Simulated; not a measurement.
# Br_i (4-fold void) (0) in a 72-atom cell of BaBr2 (Pnma)

One charge state (0) of a self-interstitial in BaBr2 (Pnma), run in a cell of 72 host atoms with 1 Br put in.

Calculated with an electronic-structure code; plane-wave PAW DFT, PBEsol; relaxation and single points of a defect supercell.

### Step 1. The structure

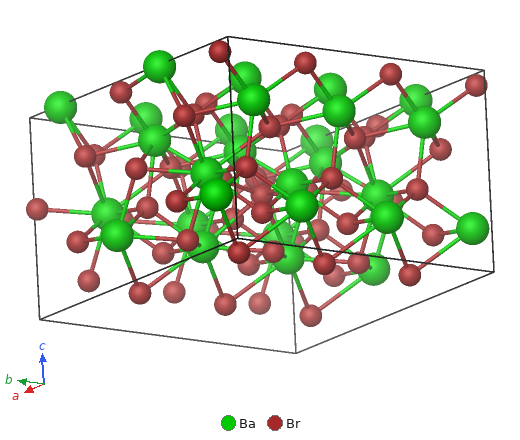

The cell as given, from a free direction (barium green, bromine red). Some periodic images of atoms are drawn too.

The cell holds 73 atoms: 24 Ba and 49 Br. Its edges and angles: a = 16.302 Å, b = 14.718 Å, c = 9.828 Å, α = 90.0°, β = 90.0°, γ = 90.0°. It derives from BaBr2 (space group Pnma). Nearest the centre at fractional (0.029, 0.250, 0.128): Br73 at 0.00 Å, Ba38 at 2.49 Å, Br17 at 2.50 Å, Br5 at 2.50 Å, Br9 at 2.50 Å, Ba4 at 2.96 Å, Br42 at 3.01 Å, Br47 at 3.38 Å.

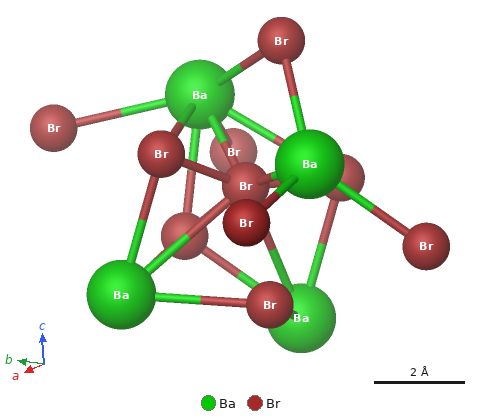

The atoms within 5 Å of the centre.

Known beforehand: the electronic dielectric constant, (3.83, 3.85, 3.88), and the static one, (11.30, 10.17, 11.19), from a response run on this crystal (DFPT, PBEsol) at that run's own cell.

The cell's shortest repeat is 9.8 Å.

The total moment is held at 1 μB.

### Step 2. Geometry, PBEsol

Each atom starts 0.05 Å or so off its site in a random direction: a symmetric start keeps its symmetry, and would miss off-centre moves and Jahn–Teller distortions. Forces are taken at one point at (¼, ¼, ¼). The electron count is odd, so at least one spin is unpaired; this run locks the moment at 1 μB.

q0_M1.relax/input.yaml

```yaml
crystal:
  lattice:
    - [16.3017604, 0.0, 0.0]
    - [0.0, 14.71759611, 0.0]
    - [0.0, 0.0, 9.8277446]
  atoms:
    - { symbol: Ba, position: [0.12374209, 0.08333333, 0.88239027] }
    - { symbol: Ba, position: [0.37625791, 0.25, 0.11760973] }
    - { symbol: Ba, position: [0.37374209, 0.08333333, 0.61760973] }
    - { symbol: Ba, position: [0.12625791, 0.25, 0.38239027] }
    - { symbol: Br, position: [0.01393874, 0.08333333, 0.16917777] }
    - { symbol: Br, position: [0.48606126, 0.25, 0.83082223] }
    - { symbol: Br, position: [0.26393874, 0.08333333, 0.33082223] }
    - { symbol: Br, position: [0.23606126, 0.25, 0.66917777] }
    - { symbol: Br, position: [0.17851217, 0.25, 0.07022943] }
    - { symbol: Br, position: [0.32148783, 0.08333333, 0.92977057] }
    - { symbol: Br, position: [0.42851217, 0.25, 0.42977057] }
    - { symbol: Br, position: [0.07148783, 0.08333333, 0.57022943] }
    - { symbol: Ba, position: [0.12374209, 0.41666667, 0.88239027] }
    - { symbol: Ba, position: [0.37625791, 0.58333333, 0.11760973] }
    - { symbol: Ba, position: [0.37374209, 0.41666667, 0.61760973] }
    - { symbol: Ba, position: [0.12625791, 0.58333333, 0.38239027] }
    - { symbol: Br, position: [0.01393874, 0.41666667, 0.16917777] }
    - { symbol: Br, position: [0.48606126, 0.58333333, 0.83082223] }
    - { symbol: Br, position: [0.26393874, 0.41666667, 0.33082223] }
    - { symbol: Br, position: [0.23606126, 0.58333333, 0.66917777] }
    - { symbol: Br, position: [0.17851217, 0.58333333, 0.07022943] }
    - { symbol: Br, position: [0.32148783, 0.41666667, 0.92977057] }
    - { symbol: Br, position: [0.42851217, 0.58333333, 0.42977057] }
    - { symbol: Br, position: [0.07148783, 0.41666667, 0.57022943] }
    - { symbol: Ba, position: [0.12374209, 0.75, 0.88239027] }
    - { symbol: Ba, position: [0.37625791, 0.91666667, 0.11760973] }
    - { symbol: Ba, position: [0.37374209, 0.75, 0.61760973] }
    - { symbol: Ba, position: [0.12625791, 0.91666667, 0.38239027] }
    - { symbol: Br, position: [0.01393874, 0.75, 0.16917777] }
    - { symbol: Br, position: [0.48606126, 0.91666667, 0.83082223] }
    - { symbol: Br, position: [0.26393874, 0.75, 0.33082223] }
    - { symbol: Br, position: [0.23606126, 0.91666667, 0.66917777] }
    - { symbol: Br, position: [0.17851217, 0.91666667, 0.07022943] }
    - { symbol: Br, position: [0.32148783, 0.75, 0.92977057] }
    - { symbol: Br, position: [0.42851217, 0.91666667, 0.42977057] }
    - { symbol: Br, position: [0.07148783, 0.75, 0.57022943] }
    - { symbol: Ba, position: [0.62374209, 0.08333333, 0.88239027] }
    - { symbol: Ba, position: [0.87625791, 0.25, 0.11760973] }
    - { symbol: Ba, position: [0.87374209, 0.08333333, 0.61760973] }
    - { symbol: Ba, position: [0.62625791, 0.25, 0.38239027] }
    - { symbol: Br, position: [0.51393874, 0.08333333, 0.16917777] }
    - { symbol: Br, position: [0.98606126, 0.25, 0.83082223] }
    - { symbol: Br, position: [0.76393874, 0.08333333, 0.33082223] }
    - { symbol: Br, position: [0.73606126, 0.25, 0.66917777] }
    - { symbol: Br, position: [0.67851217, 0.25, 0.07022943] }
    - { symbol: Br, position: [0.82148783, 0.08333333, 0.92977057] }
    - { symbol: Br, position: [0.92851217, 0.25, 0.42977057] }
    - { symbol: Br, position: [0.57148783, 0.08333333, 0.57022943] }
    - { symbol: Ba, position: [0.62374209, 0.41666667, 0.88239027] }
    - { symbol: Ba, position: [0.87625791, 0.58333333, 0.11760973] }
    - { symbol: Ba, position: [0.87374209, 0.41666667, 0.61760973] }
    - { symbol: Ba, position: [0.62625791, 0.58333333, 0.38239027] }
    - { symbol: Br, position: [0.51393874, 0.41666667, 0.16917777] }
    - { symbol: Br, position: [0.98606126, 0.58333333, 0.83082223] }
    - { symbol: Br, position: [0.76393874, 0.41666667, 0.33082223] }
    - { symbol: Br, position: [0.73606126, 0.58333333, 0.66917777] }
    - { symbol: Br, position: [0.67851217, 0.58333333, 0.07022943] }
    - { symbol: Br, position: [0.82148783, 0.41666667, 0.92977057] }
    - { symbol: Br, position: [0.92851217, 0.58333333, 0.42977057] }
    - { symbol: Br, position: [0.57148783, 0.41666667, 0.57022943] }
    - { symbol: Ba, position: [0.62374209, 0.75, 0.88239027] }
    - { symbol: Ba, position: [0.87625791, 0.91666667, 0.11760973] }
    - { symbol: Ba, position: [0.87374209, 0.75, 0.61760973] }
    - { symbol: Ba, position: [0.62625791, 0.91666667, 0.38239027] }
    - { symbol: Br, position: [0.51393874, 0.75, 0.16917777] }
    - { symbol: Br, position: [0.98606126, 0.91666667, 0.83082223] }
    - { symbol: Br, position: [0.76393874, 0.75, 0.33082223] }
    - { symbol: Br, position: [0.73606126, 0.91666667, 0.66917777] }
    - { symbol: Br, position: [0.67851217, 0.91666667, 0.07022943] }
    - { symbol: Br, position: [0.82148783, 0.75, 0.92977057] }
    - { symbol: Br, position: [0.92851217, 0.91666667, 0.42977057] }
    - { symbol: Br, position: [0.57148783, 0.75, 0.57022943] }
    - { symbol: Br, position: [0.029095, 0.25, 0.128461] }
  host:
    repeats: [2, 3, 1]
    atoms:
      - { symbol: Ba, position: [0.24748418, 0.25, 0.88239027] }
      - { symbol: Ba, position: [0.75251582, 0.75, 0.11760973] }
      # ... 10 more atoms of the perfect host
basis:
  ecutwfc: 420
  xc_grid: 2
hamiltonian:
  xc: pbesol
  pseudopotentials: { kind: paw, paw: { folder: soft_1 }, xc_functional: pbe }
kpoints:
  mp_grid: { grid: [1, 1, 1], shift: [0.25, 0.25, 0.25] }
magnetization:
  spin_polarized: true
  initial_magnetization: 1
  spin_locking: { lock_magnetization: hard }
scf:
  occupations: { method: fixed }
  max_iter: 100
output:
  forces: true
  charged_corrections:
    epsilon: [3.83, 3.85, 3.88]
    static_epsilon: [11.3, 10.17, 11.19]
    defect_position: [0.029095, 0.25, 0.128461]
relax:
  f_tol: 0.02
  max_steps: 80
  random_displacement: { amplitude: 0.05, seed: 4084 }
checkpoint:
  write: "../q0_M1.relax.run"
  compress: false
  write_wavefunctions: true
  write_every: 100000
```

On the command line:

```bash
> dft run input.yaml --threads 4 --pin off --max-ram 15073MiB --backend cpu --events-out ev --progress --plain --runs-dir out
```

Numbers of over 12 decimals in the logs are rounded to 6 here.

Output:

```text
[... repeated set-up lines and file paths are left out, and long positions are rounded to six places ...]
Engine: dft, aarch64-unknown-linux-gnu
Pseudopotentials: kind: paw
Pseudopotential: Ba, paw, valence charge 10, recommended cutoff 420 eV (normal), soft_1/Ba.paw
Pseudopotential: Br, paw, valence charge 7, recommended cutoff 420 eV (normal), soft_1/Br.paw
Functional definition: PBEsol
  exchange = pbesol_x
  correlation = pbesol_c
Crystal: 73 atoms, lattice volume = 2357.899 Å³
Basis set: ecut = 420 eV, 46151 PW (Γ), exchange–correlation on 240×200×144 points (8 copies of the dense FFT grid, shifted against one another)
Bands: 365, of which v1, the nominal top of the filled ones, is band 292 counted from 1 (291 counted from 0)
Symmetry: 1 space group operations
k-points: 1
Non-local potential: Ba, projectors of the file, l = 0: 3, l = 1: 2, l = 2: 2, l = 3: 2
Non-local potential: Br, projectors of the file, l = 0: 2, l = 1: 2, l = 2: 2
PAW form: soft (Blöchl's): semilocal exchange-correlation on the pseudo side does not see the compensation charge
PAW frozen core: Ba, regenerated for the run's functional, and the local potential with it (the file was generated under x = pbe(κ = 0.804, μ = 0.219515), c = pbe(β = 0.066725))
PAW frozen core: Br, regenerated for the run's functional, and the local potential with it (the file was generated under x = pbe(κ = 0.804, μ = 0.219515), c = pbe(β = 0.066725))
PAW one-centre angular grid: Ba, 194 points (default); XC on 64 Gauss nodes
PAW one-centre angular grid: Br, 110 points (default); XC on 64 Gauss nodes
Initial density: superposition of atomic densities (chi_scale 0.1, normalization cell, long waves kept (reshape's long-wave potential 0.22 eV rms))
Starting moments: Σ|m| = 1 μB on 73 of 73 sites
Initial wavefunctions: pseudopotential atomic-orbital guess
Functional: x = pbesol(κ = 0.804, μ = 0.123457), c = pbesol(β = 0.046)
SCF iter   1: F=—  HF=-274982.767877 eV  |F-HF|=—  |Δ(HF+E_count)|=         —  Δρ=1.85e-2 (↑1.85e-2 ↓1.85e-2)  dr2=9.77e1  dr2_m=5.31e-3  M=1.000 μB ∫|m|=1.004 μB  β_m=0.30  ethr=3.10e-3  ⟨swp⟩=7.0  Hψ=2454  notcnv=0  defer=138
preconditioner: auto → Resta (q_TF=auto, 2.161 Å⁻¹)  ε∞=3.5  [insulator: Δε(μ)=0.071 eV  Ē_g=11.094 eV  n_scr=410 (ndim 8)  ℏωp=17.7 eV  f_vac=0.000  ε∞_Penn≈3.5]
spin=Collinear: Resta preconditioning applied to the charge; magnetization (m = ρ↑ − ρ↓) channel mixes plain (no charge-response kernel on spin).
SCF iter   2: F=—  HF=-274962.307428 eV  |F-HF|=—  |Δ(HF+E_count)|=    2.05e1  Δρ=1.10e-2 (↑1.05e-2 ↓1.10e-2)  dr2=3.10e1  dr2_m=7.00e-2  M=1.000 μB ∫|m|=1.086 μB  β_m=0.48  ethr=3.10e-3  ⟨swp⟩=4.0  Hψ=1105  notcnv=0  defer=142
SCF iter   3: F=—  HF=-274950.981054 eV  |F-HF|=—  |Δ(HF+E_count)|=    1.13e1  Δρ=3.48e-3 (↑3.31e-3 ↓3.48e-3)  dr2=3.05e0  dr2_m=4.45e-3  M=1.000 μB ∫|m|=1.088 μB  β_m=0.58  ethr=3.10e-3  ⟨swp⟩=3.0  Hψ=1235  notcnv=0  defer=140
SCF iter   4: F=—  HF=-274949.964930 eV  |F-HF|=—  |Δ(HF+E_count)|=    1.02e0  Δρ=1.47e-3 (↑1.47e-3 ↓1.46e-3)  dr2=3.65e-1  dr2_m=3.07e-4  M=1.000 μB ∫|m|=1.096 μB  β_m=0.77  ethr=5.24e-4  ⟨swp⟩=4.0  Hψ=1049  notcnv=0  defer=143
SCF iter   5: F=—  HF=-274949.944181 eV  |F-HF|=—  |Δ(HF+E_count)|=   2.07e-2  Δρ=3.47e-4 (↑3.47e-4 ↓3.40e-4)  dr2=1.54e-2  dr2_m=6.96e-6  M=1.000 μB ∫|m|=1.077 μB  β_m=0.88  ethr=6.25e-5  ⟨swp⟩=4.5  Hψ=1232  notcnv=0  defer=143
SCF iter   6: F=—  HF=-274949.950507 eV  |F-HF|=—  |Δ(HF+E_count)|=   6.33e-3  Δρ=8.31e-5 (↑8.31e-5 ↓6.93e-5)  dr2=1.29e-3  dr2_m=7.98e-6  M=1.000 μB ∫|m|=1.076 μB  β_m=0.94  ethr=2.65e-6  ⟨swp⟩=2.0  Hψ=1133  notcnv=0  defer=143
SCF iter   7: F=—  HF=-274949.950354 eV  |F-HF|=—  |Δ(HF+E_count)|=   1.53e-4  Δρ=2.74e-5 (↑2.74e-5 ↓2.29e-5)  dr2=1.62e-4  dr2_m=2.52e-6  M=1.000 μB ∫|m|=1.076 μB  β_m=0.94  ethr=2.22e-7  ⟨swp⟩=2.5  Hψ=1267  notcnv=0  defer=143
SCF iter   8: F=—  HF=-274949.950374 eV  |F-HF|=—  |Δ(HF+E_count)|=   1.98e-5  Δρ=1.03e-5 (↑1.03e-5 ↓6.36e-6)  dr2=2.25e-5  dr2_m=3.25e-7  M=1.000 μB ∫|m|=1.076 μB  β_m=0.97  ethr=2.78e-8  ⟨swp⟩=2.5  Hψ=1130  notcnv=0  defer=143
SCF iter   9: F=-274949.950371 eV  HF=-274949.950373 eV  |F-HF|=2.45e-6  |Δ(HF+E_count)|=   6.31e-7  Δρ=3.30e-6 (↑3.30e-6 ↓2.54e-6)  dr2=3.05e-6  dr2_m=3.73e-8  M=1.000 μB ∫|m|=1.076 μB  ethr=1.72e-9  ⟨swp⟩=4.0  Hψ=2151  notcnv=0
SCF 1 converged in 9 iterations: F = -274949.950371 eV  dr2 = 3.05e-6
  greatest PAW one-centre occupation: 0.956 electrons in one spin orbital (limit 2), on the Ba atom at site 37 (counted from 0), in its partial waves of l = 0
relax step   1: F+E_penalty+E_count = -274949.95037060 eV  Δ(F+E_penalty+E_count) = +0.000e0 eV  max|allowed force component| = 6.282e0 eV/Å  Δτ_max = 0.0000 Å  (9 SCF iters, dr2 threshold 1.00e-5 eV, accepted)
[... the SCF cycles and remarks between the steps are left out from here to the last step ...]
relax step   2: F+E_penalty+E_count = -274952.08390772 eV  Δ(F+E_penalty+E_count) = -2.134e0 eV  max|allowed force component| = 2.700e0 eV/Å  Δτ_max = 0.1950 Å  (5 SCF iters, dr2 threshold 1.00e-4 eV, accepted)
relax step   3: F+E_penalty+E_count = -274953.45192729 eV  Δ(F+E_penalty+E_count) = -1.368e0 eV  max|allowed force component| = 7.411e-1 eV/Å  Δτ_max = 0.1969 Å  (5 SCF iters, dr2 threshold 1.00e-4 eV, accepted)
relax step   4: F+E_penalty+E_count = -274953.93249674 eV  Δ(F+E_penalty+E_count) = -4.806e-1 eV  max|allowed force component| = 2.450e-1 eV/Å  Δτ_max = 0.1835 Å  (6 SCF iters, dr2 threshold 4.14e-5 eV, accepted)
relax step   5: F+E_penalty+E_count = -274954.07708177 eV  Δ(F+E_penalty+E_count) = -1.446e-1 eV  max|allowed force component| = 1.571e-1 eV/Å  Δτ_max = 0.2000 Å  (6 SCF iters, dr2 threshold 4.52e-6 eV, accepted)
relax step   6: F+E_penalty+E_count = -274954.18178448 eV  Δ(F+E_penalty+E_count) = -1.047e-1 eV  max|allowed force component| = 9.249e-2 eV/Å  Δτ_max = 0.2000 Å  (7 SCF iters, dr2 threshold 2.70e-6 eV, accepted)
relax step   7: F+E_penalty+E_count = -274954.19147067 eV  Δ(F+E_penalty+E_count) = -9.686e-3 eV  max|allowed force component| = 7.486e-2 eV/Å  Δτ_max = 0.0579 Å  (6 SCF iters, dr2 threshold 2.97e-6 eV, accepted)
relax step   8: F+E_penalty+E_count = -274954.10648619 eV  Δ(F+E_penalty+E_count) = +8.498e-2 eV  max|allowed force component| = 4.109e-1 eV/Å  Δτ_max = 0.1550 Å  (7 SCF iters, dr2 threshold 1.94e-6 eV, rejected (line search))
relax step   9: F+E_penalty+E_count = -274954.19750801 eV  Δ(F+E_penalty+E_count) = -6.037e-3 eV  max|allowed force component| = 7.009e-2 eV/Å  Δτ_max = 0.0589 Å  (8 SCF iters, accepted)
relax step  10: F+E_penalty+E_count = -274954.19882401 eV  Δ(F+E_penalty+E_count) = -1.316e-3 eV  max|allowed force component| = 2.329e-2 eV/Å  Δτ_max = 0.0208 Å  (5 SCF iters, dr2 threshold 3.22e-6 eV, accepted)
SCF iter   1: F=—  HF=-274954.200552 eV  |F-HF|=—  |Δ(HF+E_count)|=         —  Δρ=8.59e-5 (↑8.11e-5 ↓8.59e-5)  dr2=1.86e-3  dr2_m=3.35e-6  M=1.000 μB ∫|m|=1.080 μB  β_m=0.30  ethr=1.48e-6  ⟨swp⟩=5.0  Hψ=1540  notcnv=0  defer=143
SCF iter   2: F=—  HF=-274954.200225 eV  |F-HF|=—  |Δ(HF+E_count)|=   3.27e-4  Δρ=5.60e-5 (↑5.26e-5 ↓5.60e-5)  dr2=7.36e-4  dr2_m=1.88e-6  M=1.000 μB ∫|m|=1.080 μB  β_m=0.55  ethr=3.19e-7  ⟨swp⟩=1.0  Hψ=780  notcnv=0  defer=143
SCF iter   3: F=—  HF=-274954.200001 eV  |F-HF|=—  |Δ(HF+E_count)|=   2.24e-4  Δρ=1.06e-5 (↑1.04e-5 ↓1.06e-5)  dr2=1.02e-5  dr2_m=1.39e-7  M=1.000 μB ∫|m|=1.080 μB  β_m=0.74  ethr=1.26e-7  ⟨swp⟩=2.0  Hψ=1031  notcnv=0  defer=136
SCF iter   4: F=—  HF=-274954.199282 eV  |F-HF|=—  |Δ(HF+E_count)|=   7.19e-4  Δρ=2.02e-6 (↑1.80e-6 ↓2.02e-6)  dr2=5.26e-7  dr2_m=6.53e-9  M=1.000 μB ∫|m|=1.080 μB  β_m=0.77  ethr=1.75e-9  ⟨swp⟩=2.0  Hψ=1165  notcnv=0  defer=136
iter 5 did not close the SCF: its close was put off for a magnetic moment that had not settled (scf_convergence_deferred on its scf_iter line)
SCF iter   5: F=-274954.199282 eV  HF=-274954.199282 eV  |F-HF|=6.93e-9  |Δ(HF+E_count)|=   7.69e-8  Δρ=7.29e-7 (↑5.44e-7 ↓7.29e-7)  dr2=6.35e-8  dr2_m=9.11e-10  M=1.000 μB ∫|m|=1.080 μB  β_m=0.79  ethr=1.72e-11  ⟨swp⟩=4.0  Hψ=2439  notcnv=0
SCF iter   6: F=-274954.199282 eV  HF=-274954.199282 eV  |F-HF|=9.90e-10  |Δ(HF+E_count)|=   1.76e-8  Δρ=2.88e-7 (↑2.10e-7 ↓2.88e-7)  dr2=8.23e-9  dr2_m=1.62e-10  M=1.000 μB ∫|m|=1.080 μB  ethr=1.09e-11  ⟨swp⟩=1.0  Hψ=1867  notcnv=0
SCF 11 converged in 6 iterations: F = -274954.199282 eV  dr2 = 8.23e-9
relax step  11: F+E_penalty+E_count = -274954.19928176 eV  Δ(F+E_penalty+E_count) = -4.578e-4 eV  max|allowed force component| = 1.702e-2 eV/Å  Δτ_max = 0.0066 Å  (6 SCF iters, accepted)
NSCF: frozen V_eff on 1 k-points
the band table was solved once a step of the walk had ended and its energy, with any forces and stress, was formed, with the checks that follow a solve (3487 applications of the Hamiltonian). They found nothing against the state; [...]
SCF converged after 6 iterations
Stability checked in part: among states of this total moment the steps that led to this state did not find it unstable. No probe was made; neither looks for a lower state of another moment (fixed_total_moment; see scf.lower_state_search)
Magnetization: 1.0000 μB (292.0000 up, 291.0000 down)
Absolute magnetization: 1.0656 μB (∫|ρ↑−ρ↓|, with the PAW one-centre terms)
Spin contamination: 0.0012 ħ² per cell (⟨S²⟩ above its minimum at these occupations)
Per-site moments (μB) at R_I (Å): [(-0.000172319, 1.330464), (-0.000100337, 1.283243), (1.5766563475847776e-5, 1.301584), [... 70 left out ...]
Free energy (F): -274954.199282 eV
Harris-Foulkes:  -274954.199282 eV  (|F-HF|=9.90e-10)
Internal energy: -274954.199282 eV  (E = F + TS)
E sigma→0 (E₀):  -274954.199282 eV
Fermi energy:    5.171632 (↑ 5.171632, ↓ 4.983170) eV
--- Per-component energies (eV) ---
  E_band       = -1777.705157
  E_kinetic    = 10315.837950
  E_local      = -15889.061406  (includes V_loc(G=0)·N_el)
  E_nonlocal   = 4808.724817
  E_hartree    = 4372.165042
  E_xc         = -14303.959082
  E_vxc        = -8466.451966  (∫ρ·V_xc dr)
  E_paw        = -233823.369148  (= ΣΔE_a)
  E_vpaw       = -1291.084487  (= ΣTr[D̂ρ^β])
  E_aug_tail   = -0.000121  (compensation charges beyond the density's cutoff)
  E_ewald      = -30442.693108
  E_core_change = 8.155775  (= ΣΔE_core)
  E_smearing   = -0.000000  (= −TS)
  E_closure    = 0.000000  (closes the sum)
  Σ components = -274954.199282   (vs F -274954.199282, Δ=0.00e0)
--- Forces (eV/Å), atoms counted from 1 ---
  atom   1  Ba     0.00025995    -0.00350949    -0.00054579
  atom   2  Ba    -0.00428022     0.00081886    -0.00310584
  [... 1 atom left out ...]
  atom   4  Ba     0.00277259     0.00011616     0.00365576
  atom   5  Br    -0.00008653     0.00144534     0.00007053
  [... 3 atoms left out ...]
  atom   9  Br     0.00621218    -0.00039935     0.00099110
  [... 3 atoms left out ...]
  atom  13  Ba     0.00052506     0.00425168    -0.00053285
  [... 3 atoms left out ...]
  atom  17  Br     0.00006048    -0.00345579    -0.00041235
  [... 20 atoms left out ...]
  atom  38  Ba     0.01231376     0.00043932    -0.00111364
  [... 3 atoms left out ...]
  atom  42  Br    -0.00277685    -0.00060150     0.00221875
  [... 4 atoms left out ...]
  atom  47  Br    -0.00065699    -0.00035402    -0.00361072
  [... 25 atoms left out ...]
  atom  73  Br    -0.01702466     0.00445331    -0.00092772
  max |Σ_I F_I| component: 3.22e-5 eV/Å
--- Band table (eV) ---
  k-point 0 ↑: bands = ["-21.2764", "-21.2722", "-21.2097", "-21.2067", [... 357 left out ...] "10.8618", "10.8871", "10.9050", "10.9282"]
  k-point 0 ↓: bands = ["-21.2765", "-21.2723", "-21.2097", "-21.2067", [... 357 left out ...] "10.8648", "10.8892", "10.9073", "10.9333"]
--- Relaxed structure (11 steps of the walk, 10 accepted, 0 SCFs on fresh bases) ---
  F+E_penalty+E_count = -274954.19928176 eV   max|allowed force component| = 1.702e-2 eV/Å
  atoms:
    - { symbol: Ba, position: [0.127921, 0.088874, 0.883743] }
    - { symbol: Ba, position: [0.399273, 0.249680, 0.096576] }
    [... 1 atom left out ...]
    - { symbol: Ba, position: [0.133425, 0.249622, 0.385701] }
    - { symbol: Br, position: [0.022667, 0.055460, 0.171477] }
    [... 3 atoms left out ...]
    - { symbol: Br, position: [0.208894, 0.249735, 0.074803] }
    [... 3 atoms left out ...]
    - { symbol: Ba, position: [0.128026, 0.410643, 0.883439] }
    [... 3 atoms left out ...]
    - { symbol: Br, position: [0.022829, 0.444711, 0.170684] }
    [... 20 atoms left out ...]
    - { symbol: Ba, position: [0.830703, 0.249635, 0.161768] }
    [... 3 atoms left out ...]
    - { symbol: Br, position: [0.990149, 0.249698, 0.783858] }
    [... 4 atoms left out ...]
    - { symbol: Br, position: [0.927498, 0.249723, 0.437326] }
    [... 25 atoms left out ...]
    - { symbol: Br, position: [0.015997, 0.250211, 0.120630] }
```

It took 16 min on 4 threads of Arm Neoverse V1, shared host; peak memory 8 GiB.

(Continued in part 2 of 2.)

[Logs are printed without paths, hosts, clocks, repeated set-up lines and the standing remarks that a program may print on its own settings, such as how far it seeks lower states.]

[Hosts, paths, dates, database ids (printed as entryN), source tags and the programs' standing remarks are cut or masked in the printed files.]

[A defect's name tells the site on which it was built; relaxed atoms can leave that site.]

[For some hosts the program warned that the k-mesh of the response run may be too coarse for force constants and the static dielectric constant; such warnings are not shown here.]
